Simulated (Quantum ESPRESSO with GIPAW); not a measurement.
# Chemical-shift anisotropy of ¹⁵N in YN

YN, hexagonal, space group P6₃/mmc (No. 194). Shieldings were computed by the GIPAW method with PBEsol in Quantum ESPRESSO, with the atoms as given. The plot shows what the N site would give in a powder that doesn't spin, from the shielding tensor alone; couplings to other nuclei are left out, and 2.5 ppm of broadening is added. No reference line is used, so all values count from the isotropic shift.

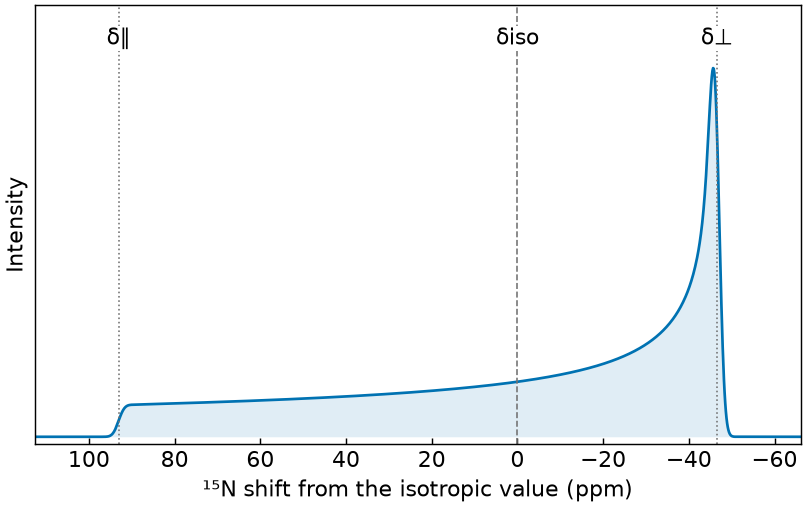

Each N atom has five Y at 2.33 to 2.46 Å. Two of the three principal shifts coincide, so the pattern has one high edge at δ⊥ = −46.5 ppm, where the field lies across the unique axis, and runs out at δ∥ = 93.1 ppm, where it lies along it. Far more crystallites have the axis across the field than along it, which is why the edge at δ⊥ is the high one. The span is 139.6 ppm. Fast spinning at the magic angle would gather all this into one line at zero, the mean of the three. This is not the usual form of YN, which has the space group Fm3̄m.

Measured cost of this study's runs, whether or not they are used above (PBEsol, YN, 4 atoms, k-mesh 10×10×7, cutoff 55 Ry), all on 4 MPI ranks of Arm Neoverse V1, shared host:

| program | run | wall time |
| --- | --- | --- |
| Quantum ESPRESSO's pw.x | SCF | 28 s |
| Quantum ESPRESSO's gipaw.x | NMR shieldings | 6.8 min |

Each time is that of one step. Some steps read the files of earlier runs, which need not all be listed here.

[This study's Quantum ESPRESSO runs used a patched development version (8.0dev).]
